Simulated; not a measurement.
**O2 (triplet): inputs that go wrong**

2 inputs are run for O2 (triplet) as typed; the log has to tell whether the result can be used and what must change.

Computed with an electronic-structure code, Gaussian basis. Level: the settings change from run to run.

15 further runs of the same task are left out: 5 that didn't finish, 10 set aside as unsound or not needed.

### 1 The system

The geometry is a PBE0/def2-TZVP stationary point (not a proven minimum) of the parent state, kept for this charge and spin.

2 atoms, charge 0, spin multiplicity 3.

Atoms are counted from 1 here; the program's logs count them from 0.

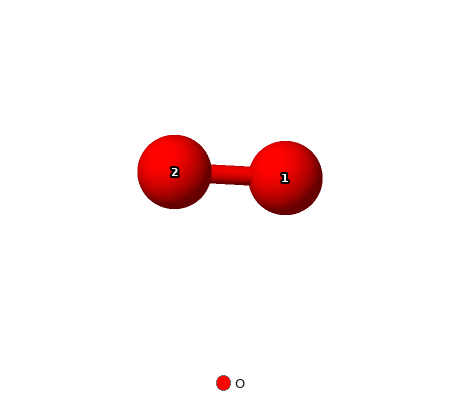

The geometry (oxygen red); atoms are numbered from 1 in the order of the file.

### 2 Try 1

File in.yaml:

```yaml
crystal:
  periodic: [false, false, false]
  atoms:
    - {symbol: O, position_ang: [0.000000, 0.000000, 0.000000]}
    - {symbol: O, position_ang: [0.000000, 0.000000, 1.192971]}
basis:
  gaussian: {orbitals: 6-31G}
correlation: {active_space: {window: {electrons: 4, orbitals: 4}}}
accuracy: high
magnetization: {spin_polarized: true, initial_magnetization: 2}
```

Launch:

```console
$ dft run in.yaml --threads 1 --pin off --events-out ev --progress --plain --max-ram 2502MiB
```

The log of the run:

```text
Error: invalid value for `correlation.active_space`: it starts from restricted Hartree–Fock orbitals; set hamiltonian.xc: hf without magnetization.spin_polarized
```

Wall time 0.03 s (1 thread of Arm Neoverse V1, shared host).

What is wrong: The run was refused. An active space is asked on unrestricted orbitals. Cure: drop spin_polarized: true.

### 3 Try 2

File in.yaml:

```yaml
crystal:
  periodic: [false, false, false]
  atoms:
    - {symbol: O, position_ang: [0.000000, 0.000000, 0.000000]}
    - {symbol: O, position_ang: [0.000000, 0.000000, 0.631320]}
basis:
  gaussian: {orbitals: "6-31G*"}
magnetization: {spin_polarized: false, initial_magnetization: 2}
correlation: {method: bccd, electrons: outside_noble_gas, diis_vectors: 1}
output: {forces: true}
```

Same command.

The log of the run (excerpt; [...] marks lines left out):

```text
Functional definition: HF
  name "HF"
  cite "Fock, Z. Phys. 61, 126 (1930) doi:10.1007/BF01340294"
  parent pbe
[...]
257 factors; integrals over basis functions are off by at most 4.1e-4 eV
[...]
mean field -3994.39986723 eV, -146.7914876192 hartree, gradient 2.7e-6 eV, S^2 2.000000; 0 other end points of the search recorded, 0 dependent functions left out
2 core orbitals not correlated: weight in the atoms' cores, before any rotation towards them, 1.000 or more for the frozen orbitals, at most 0.000 for the correlated occupied ones
reference -3994.39986723 eV, -146.7914876192 hartree; 7, 5 occupied and 21, 23 virtual orbitals, 257 factors
second order -6.09692819 eV of doubles, -0.10003310 eV of singles
cycle   1  -6.42697344 eV  change   -2.3e-1 eV  update   3.0e-2
[...]
cycle   9  -6.51244021 eV  change    2.9e-6 eV  update   3.2e-6
[...]
Total energy: -4000.91230744 eV, -147.0308153826 hartree
Atom 0 at     0.000000     0.000000     0.000000 Å, force    -0.000000    -0.000000  -552.188796 eV/Å
Atom 1 at     0.000000     0.000000     0.631320 Å, force     0.000000    -0.000000   552.188796 eV/Å
Dipole moment:    -0.000000     0.000000    -0.000000 e Å
```

Run time: 0.99 s. Hardware: 1 thread of Arm Neoverse V1, shared host.

**Diagnosis.** The run converged, which proves nothing about the input. The coordinates are scaled by the bohr-ångström factor. The shortest distance is 0.63 Å, against 1.19 Å in the geometry of step 1. Its energy belongs to another geometry. Fix: restore the coordinates in ångström.

### 4 How the runs ended

```csv
try,level,ended,cause,time
1,"CASSCF(4,4)/6-31G",refused,an active space is asked on unrestricted orbitals,0.03 s
2,BCCD on ROHF/6-31G*,converged,the coordinates are scaled by the bohr-ångström factor,0.99 s
```

1 refused, 1 converged. The input that converges on a wrong geometry or spin is the dangerous one: no error points at it, so geometry and ⟨S²⟩ have to be checked.
